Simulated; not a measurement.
# Where Pt_Al puts its levels in the gap of Al2O3 (R-3c)

Wanted: the transition levels of a substitutional impurity in Al2O3 (R-3c), from a cell of 80 host atoms with 1 Al taken out and 1 Pt put in.

Program: an electronic-structure code. Level of theory: place-levels on PBEsol runs: charge-transition levels and formation energies with image-charge correction and potential alignment at the atomic sites; PAW set soft_1. Results are calculated unless marked as measured.

**What experiment says.**

For Al2O3, alpha (corundum) (high-purity reference sample), “Multi-petahertz electron interference in Cr:Al2O3 solid-state material” (2018, pmc:5906618) quotes earlier work: band gap (optical band gap of host from absorption) 8.7 eV [literature value quoted for a high-purity sample; optical absorption edge, temperature …].

### 1. The structure

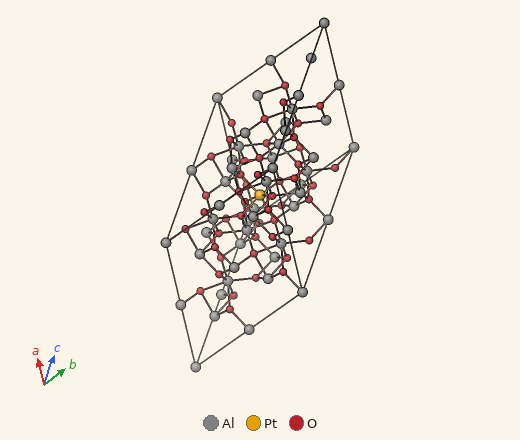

Start, viewed from a free direction; aluminium grey, platinum orange, oxygen red. Bonds to atoms that aren't drawn are left out. Some periodic images of atoms are drawn too.

The cell holds 80 atoms: 31 Al, 1 Pt and 48 O. Its edges and angles: a = 10.278 Å, b = 10.278 Å, c = 10.278 Å, α = 55.3°, β = 55.3°, γ = 55.3°. It derives from Al2O3 (space group R-3c). Nearest the centre at fractional (0.426, 0.426, 0.426): Pt2 at 0.00 Å, O49 at 1.86 Å, O20 at 1.86 Å, O26 at 1.86 Å, O47 at 1.97 Å, O25 at 1.97 Å, O18 at 1.97 Å, Al1 at 2.66 Å.

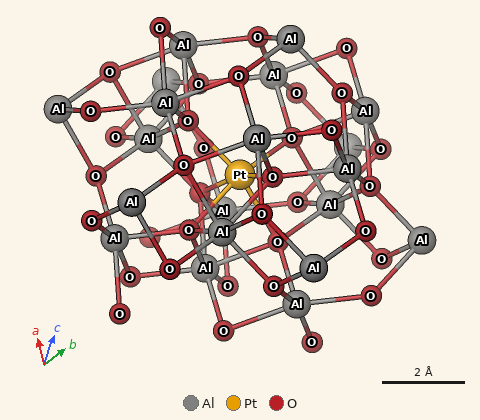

The atoms within 5 Å of the centre.

As a file:

```xyz
80
Lattice="4.7733 2.7559 8.6752 -4.7733 2.7559 8.6752 0.0000 -5.5117 8.6752" Properties=species:S:1:pos:R:3 pbc="T T T"
Al    0.0000    0.0000    8.4317
Pt    0.0000    0.0000   11.0876
Al    0.0000    0.0000    1.9253
Al    0.0000    0.0000    4.5811
O     0.9268   -1.3779    5.4220
O     1.6567    0.1137    7.5908
O    -1.6567   -0.1137    5.4220
O     0.7299    1.4916    5.4220
O    -0.7299   -1.4916    7.5908
O    -0.9268    1.3779    7.5908
Al    0.0000   -2.7559   12.7694
Al    0.0000   -2.7559   15.4252
Al    0.0000   -2.7559    6.2629
Al    0.0000   -2.7559    8.9188
O     0.9268   -4.1338    9.7597
O     1.6567   -2.6422   11.9285
O    -1.6567   -2.8696    9.7597
O     0.7299   -1.2642    9.7597
O    -0.7299   -4.2475   11.9285
O    -0.9268   -1.3779   11.9285
Al   -2.3867    1.3779   12.7694
Al   -2.3867    1.3779   15.4252
Al   -2.3867    1.3779    6.2629
Al   -2.3867    1.3779    8.9188
O    -1.4598    0.0000    9.7597
O    -0.7299    1.4916   11.9285
O    -4.0434    1.2642    9.7597
O    -1.6567    2.8696    9.7597
O    -3.1166   -0.1137   11.9285
O    -3.3135    2.7559   11.9285
Al   -2.3867   -1.3779   17.1070
Al   -2.3867   -1.3779   19.7628
Al   -2.3867   -1.3779   10.6005
Al   -2.3867   -1.3779   13.2564
O    -1.4598   -2.7559   14.0973
O    -0.7299   -1.2642   16.2661
O    -4.0434   -1.4916   14.0973
O    -1.6567    0.1137   14.0973
O    -3.1166   -2.8696   16.2661
O    -3.3135    0.0000   16.2661
Al    2.3867    1.3779   12.7694
Al    2.3867    1.3779   15.4252
Al    2.3867    1.3779    6.2629
Al    2.3867    1.3779    8.9188
O     3.3135    0.0000    9.7597
O     4.0434    1.4916   11.9285
O     0.7299    1.2642    9.7597
O     3.1166    2.8696    9.7597
O     1.6567   -0.1137   11.9285
O     1.4598    2.7559   11.9285
Al    2.3867   -1.3779   17.1070
Al    2.3867   -1.3779   19.7628
Al    2.3867   -1.3779   10.6005
Al    2.3867   -1.3779   13.2564
O     3.3135   -2.7559   14.0973
O     4.0434   -1.2642   16.2661
O     0.7299   -1.4916   14.0973
O     3.1166    0.1137   14.0973
O     1.6567   -2.8696   16.2661
O     1.4598    0.0000   16.2661
Al    0.0000    2.7559   17.1070
Al    0.0000    2.7559   19.7628
Al    0.0000    2.7559   10.6005
Al    0.0000    2.7559   13.2564
O     0.9268    1.3779   14.0973
O     1.6567    2.8696   16.2661
O    -1.6567    2.6422   14.0973
O     0.7299    4.2475   14.0973
O    -0.7299    1.2642   16.2661
O    -0.9268    4.1338   16.2661
Al    0.0000    0.0000   21.4446
Al    0.0000    0.0000   24.1004
Al    0.0000    0.0000   14.9382
Al    0.0000    0.0000   17.5940
O     0.9268   -1.3779   18.4349
O     1.6567    0.1137   20.6037
O    -1.6567   -0.1137   18.4349
O     0.7299    1.4916   18.4349
O    -0.7299   -1.4916   20.6037
O    -0.9268    1.3779   20.6037
```

Screening for the image-charge correction: ε∞ = (3.29, 3.29, 3.26), ε0 = (9.66, 9.66, 11.75), from a response run on this crystal (DFPT, PBEsol) at that run's own cell.

The cell's shortest repeat is 9.5 Å.

### 2. What was run first

A transition level is the Fermi level at which two charge states cost the same, so each charge needs its own total energy, at its own relaxed structure.

Random displacements of about 0.05 Å break the site symmetry at the start, so that the relaxation can reach a distorted minimum if there is one. Forces are taken at one point at (¼, ¼, ¼). The cell holds 1 electron more than the neutral one, with a uniform background that keeps it neutral on the whole.

The sampling was tested on the host first: at the k-points planned (1x1x1 shifted 0.25 0.25 0.25) its energy lies 0.004 eV an atom from the dense-mesh value, under the bound of 0.02 eV set for this test; that bounds the host's error, not the defect's.

One state's input; the others differ in charge, spin, start and seed, and in occupations where the table says so.

The input, qm1.relax/input.yaml:

```yaml
crystal:
  lattice:
    - [2.38665266, 1.37793456, 4.33762254]
    - [-2.38665266, 1.37793456, 4.33762254]
    - [0.0, -2.75586912, 4.33762254]
  atoms:
    - { symbol: Al, position: [0.6479532, 0.6479532, 0.6479532] }
    - { symbol: Al, position: [0.8520468, 0.8520468, 0.8520468] }
    - { symbol: Al, position: [0.1479532, 0.1479532, 0.1479532] }
    - { symbol: Al, position: [0.3520468, 0.3520468, 0.3520468] }
    - { symbol: O, position: [0.44416831, 0.05583169, 0.75] }
    - { symbol: O, position: [0.94416831, 0.25, 0.55583169] }
    - { symbol: O, position: [0.05583169, 0.75, 0.44416831] }
    - { symbol: O, position: [0.75, 0.44416831, 0.05583169] }
    - { symbol: O, position: [0.25, 0.55583169, 0.94416831] }
    - { symbol: O, position: [0.55583169, 0.94416831, 0.25] }
  supercell: [2, 2, 2]
  defects: [{ substitution: { at: 1, symbol: Pt } }]
total_charge: -1
basis:
  ecutwfc: 420
  xc_grid: 2
hamiltonian:
  xc: pbesol
  pseudopotentials: { kind: paw, paw: { folder: soft_1 }, xc_functional: pbe }
kpoints:
  mp_grid: { grid: [1, 1, 1], shift: [0.25, 0.25, 0.25] }
scf:
  occupations: { method: fixed }
  max_iter: 80
output:
  forces: true
  charged_corrections: { epsilon: [3.29, 3.29, 3.26], static_epsilon: [9.66, 9.66, 11.75] }
relax:
  f_tol: 0.02
  max_steps: 80
  random_displacement: { amplitude: 0.05, seed: 5318 }
checkpoint:
  write: "../qm1.relax.run"
  compress: false
  write_wavefunctions: true
  write_every: 100000
```

Command:

```
> dft run input.yaml --threads 4 --pin off --max-ram 7536MiB --backend cpu --events-out ev --progress --plain --runs-dir out
```

Defect states can disperse in a cell of this size, so the energy is taken again at a 2×2×2 shifted mesh, on the relaxed structure.

The run of this state that the levels use, under PBEsol:

The input, qm1.point/input.yaml:

```yaml
crystal:
  checkpoint: "../qm1.relax.run"
  host: checkpoint
total_charge: -1
basis:
  ecutwfc: 420
  xc_grid: 2
hamiltonian:
  xc: pbesol
  pseudopotentials: { kind: paw, paw: { folder: soft_1 }, xc_functional: pbe }
kpoints:
  mp_grid: { grid: [2, 2, 2], shift: [0.5, 0.5, 0.5] }
scf:
  occupations: { method: fermi_dirac, width: 0.01 }
  max_iter: 80
output:
  forces: true
  eigenvalues: true
  charged_corrections:
    epsilon: [3.29, 3.29, 3.26]
    static_epsilon: [9.66, 9.66, 11.75]
    defect_position: [0.426023, 0.426023, 0.426023]
  eigenstates: { localisation: true }
  populations: true
  band_densities: [{ bands: [v1, v1] }, { bands: [c1, c1] }]
  write_density: true
  write_potential: true
  volumetric_format: npy
checkpoint:
  read: "../qm1.relax.run"
  write: "../qm1.point.run"
  compress: false
  write_wavefunctions: false
  write_every: 100000
```

Relaxations under PBEsol at one point at (¼, ¼, ¼); times on 4 threads of Arm Neoverse V1, shared host:

```tsv
charge	moment (μB)	occupations	outcome	steps	largest displacement against the far atoms (Å)	time
−1	0	fixed	converged	13	0.52	2.2 min
0	1	fixed	converged	9	0.27	2.8 min
+1	0	fixed	converged	5	0.12	47 s
+1	2	fixed	converged	10	0.26	3.6 min
−1	2	fixed	converged	6	0.27	1.9 min
```

Single points under PBEsol at a 2×2×2 shifted mesh; times on 4 threads of Arm Neoverse V1, shared host:

```tsv
charge	moment (μB)	occupations	outcome	time
−1	0	fermi-dirac	converged	64 s
0	1	fermi-dirac	converged	2.1 min
+1	0	fermi-dirac	converged	36 s
+1	2	fermi-dirac	converged	2.3 min
−1	2	fermi-dirac	converged	77 s
```

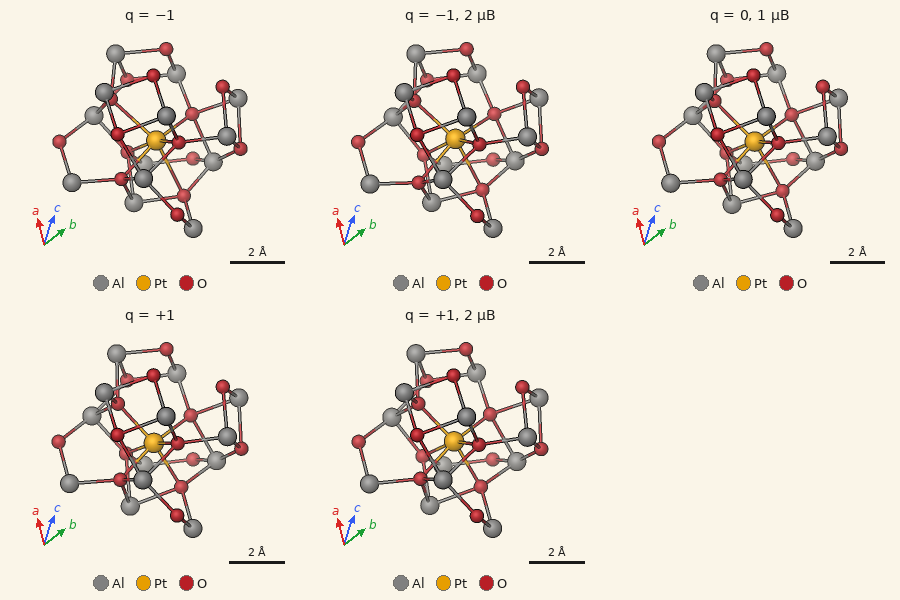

The structures near the centre after relaxation with PBEsol, by charge.

Distances (Å) from Pt2 to the nearest atoms after relaxation with PBEsol:

```tsv
charge	moment (μB)	1.	2.	3.	4.	5.	6.
−1	0	O 1.99	O 1.99	O 2.07	O 2.07	O 2.30	O 2.45
−1	2	O 2.09	O 2.09	O 2.09	O 2.23	O 2.23	O 2.23
0	1	O 2.00	O 2.00	O 2.04	O 2.04	O 2.14	O 2.21
+1	0	O 1.99	O 1.99	O 1.99	O 2.00	O 2.00	O 2.00
+1	2	O 1.94	O 1.94	O 2.00	O 2.02	O 2.12	O 2.20
```

### 3. Placing the levels, PBEsol

A charged cell interacts with its images and the background, and its potential has another zero than the host's. place-levels removes the first by a point-charge model, screened by the static dielectric constant since the ions have relaxed around the charge, and the second by comparing potentials at atoms far from the defect.

The host is a run of the defect-free crystal in the same cutoffs, grids and k-points, so that basis and sampling errors cancel in part in the differences. The host is run in a cell of 10 atoms on a matching mesh. Its band edges are searched through the zone by a band path, so the gap is smaller than, or equal to, that on the mesh. Chemical potentials are energies per atom of Al (fcc) and Pt (fcc), run with the same functional and cutoff.

The input, levels.point.yaml:

```yaml
host:
  run: host.point.run
states: [qm1.point.run, q0_M1.point.run, qp1.point.run, qp1_M2.point.run, qm1_M2.point.run]
geometry_from:
  qm1.point.run: qm1.relax.run
  q0_M1.point.run: q0_M1.relax.run
  qp1.point.run: qp1.relax.run
  qp1_M2.point.run: qp1_M2.relax.run
  qm1_M2.point.run: qm1_M2.relax.run
  host.point.run: host.relax.run
chemical_potentials:
  Al:
    energy: -524.554572
    dataset: <sha256 of the dataset>
  Pt:
    energy: -12385.388037
    dataset: "<sha256 of the dataset>"
epsilon: [3.29, 3.29, 3.26]
static_epsilon: [9.66, 9.66, 11.75]
vertical:
  - { from: qm1.point.run, to: qm1.point_neutral.run }
  - { from: qp1.point.run, to: qp1.point_neutral.run }
  - { from: qp1_M2.point.run, to: qp1_M2.point_neutral.run }
  - { from: qm1_M2.point.run, to: qm1_M2.point_neutral.run }
```

Command:

```
> dft place-levels levels.point.yaml -- --threads 4 --pin off --max-ram 7536MiB
```

Numbers of over 12 decimals in the logs are rounded to 6 here.

What it wrote:

```text
[... repeated set-up lines and file paths are left out, and long positions are rounded to six places ...]
(+1/0) 3.227 eV above the valence edge, 2.811 eV under the conduction edge
(0/-1) 3.986 eV above the valence edge, 2.052 eV under the conduction edge
formation energy of charge +1: +5.749 eV with the Fermi level at the valence edge
formation energy of charge 0: +8.976 eV with the Fermi level at the valence edge
formation energy of charge -1: +12.962 eV with the Fermi level at the valence edge
vertical -1 to 0: no energy, since no alignment is typed
  the change from vertical[0].from (qm1.point.run) to vertical[0].to (qm1.point_neutral.run): by its potential at epsilon [3.29, 3.29, 3.26] it stands at 0.414 0.432 0.426, with an rms radius of about 2.0 Å (1.6 1.1 0.7 Å across the planes of the cell's [...]
vertical +1 to 0: no energy, since no alignment is typed
  the change from vertical[1].from (qp1.point.run) to vertical[1].to (qp1.point_neutral.run): by its potential at epsilon [3.29, 3.29, 3.26] it stands at 0.421 0.421 0.420, with an rms radius of about 1.9 Å (1.1 1.1 1.1 Å across the planes of the cell's [...]
vertical +1 to 0: no energy, since no alignment is typed
  the change from vertical[2].from (qp1_M2.point.run) to vertical[2].to (qp1_M2.point_neutral.run): by its potential at epsilon [3.29, 3.29, 3.26] it stands at 0.435 0.413 0.447, with an rms radius of about 2.1 Å (1.3 1.0 1.2 Å across the planes of the cell's [...]
vertical -1 to 0: no energy, since no alignment is typed
  the change from vertical[3].from (qm1_M2.point.run) to vertical[3].to (qm1_M2.point_neutral.run): by its potential at epsilon [3.29, 3.29, 3.26] it stands at 0.427 0.426 0.428, with an rms radius of about 2.0 Å (1.2 1.2 1.2 Å across the planes of the cell's [...]
  edges by pbesol, gap 6.038 eV; the host is sampled to repeats of 19.09 Å
  the defect's cells are sampled to repeats of 19.09 Å, like sampling
  charge +1: -55693.7532 eV with its correction of +0.587 eV, at epsilon [9.66, 9.66, 11.75], aligned at sites: +0.3583 eV, mean over 29 atomic sites at or beyond 4.77 Å from the defect at [0.4260, 0.4260, 0.4260], with +0.000000 for the charge's moments and [...]
  charge 0: +0.000 eV for its dipole among its images, +0.000 omitted
  charge -1: -55671.5296 eV with its correction of -0.113 eV, at epsilon [9.66, 9.66, 11.75], aligned at sites: +0.3423 eV, mean over 29 atomic sites at or beyond 4.77 Å from the defect at [0.4260, 0.4260, 0.4260], with +0.000000 for the charge's moments and [...]
  charge +1: states[3] (qp1_M2.point.run) stands 2.704 eV higher, with a moment of 2.00 μB against 0.00
  charge -1: states[0] (qm1.point.run) stands 0.121 eV higher, with a moment of 0.00 μB against 2.00
  of states[1] (q0_M1.point.run): its displacements don't fall off away from the defect: farther atoms stand 0.01 Å off the host's places. [...]
  of states[4] (qm1_M2.point.run): its alignment with the host at atomic sites is doubtful: the mean over the far sites moves by -0.0589 eV from their farther parts to their nearer, more than 0.05 eV. [...]
  of states[3] (qp1_M2.point.run): its displacements don't fall off away from the defect: farther atoms stand 0.01 Å off the host's places. [...]
  of states[0] (qm1.point.run): it parts from the run at its places by a charge that spreads by about 1.6 Å along one vector (1.4 Å or more is wide), by its potential at epsilon [3.29, 3.29, 3.26], taken for that of held ions (one typed too small widens it), [...]
  of vertical[0].from (qm1.point.run): its displacements don't fall off away from the defect: farther atoms stand 0.02 Å off the host's places. [...]
  of vertical[0].to (qm1.point_neutral.run): its displacements don't fall off away from the defect: farther atoms stand 0.02 Å off the host's places. [...]
  vertical[1].to (qp1.point_neutral.run): levels filled in part (TS 0.012 eV): its energy is of no whole electron's
  of vertical[2].from (qp1_M2.point.run): its displacements don't fall off away from the defect: farther atoms stand 0.01 Å off the host's places. [...]
  of vertical[2].to (qp1_M2.point_neutral.run): its displacements don't fall off away from the defect: farther atoms stand 0.01 Å off the host's places. [...]
  of vertical[3].from (qm1_M2.point.run): its displacements don't fall off away from the defect: farther atoms stand 0.01 Å off the host's places. [...]
  vertical[3].to (qm1_M2.point_neutral.run): levels filled in part (TS 0.010 eV): its energy is of no whole electron's
  of vertical[3].to (qm1_M2.point_neutral.run): its displacements don't fall off away from the defect: farther atoms stand 0.01 Å off the host's places. [...]
```

Wall time 0.64 s (4 threads of Arm Neoverse V1, shared host).

[end of part 1 of 2]

[Logs are printed without paths, hosts, clocks, repeated set-up lines and the standing remarks that a program may print on its own settings, such as how far it seeks lower states.]

[Hosts, paths, dates, database ids (printed as entryN), source tags and the programs' standing remarks are cut or masked in the printed files.]

[Where a table of states has a column of steps, it counts the stored structures, which are thinned; the runs took as many ionic steps or more.]

[A defect's name tells the site on which it was built; relaxed atoms can leave that site.]

[For some hosts the program warned that the k-mesh of the response run may be too coarse for force constants and the static dielectric constant; such warnings are not shown here.]
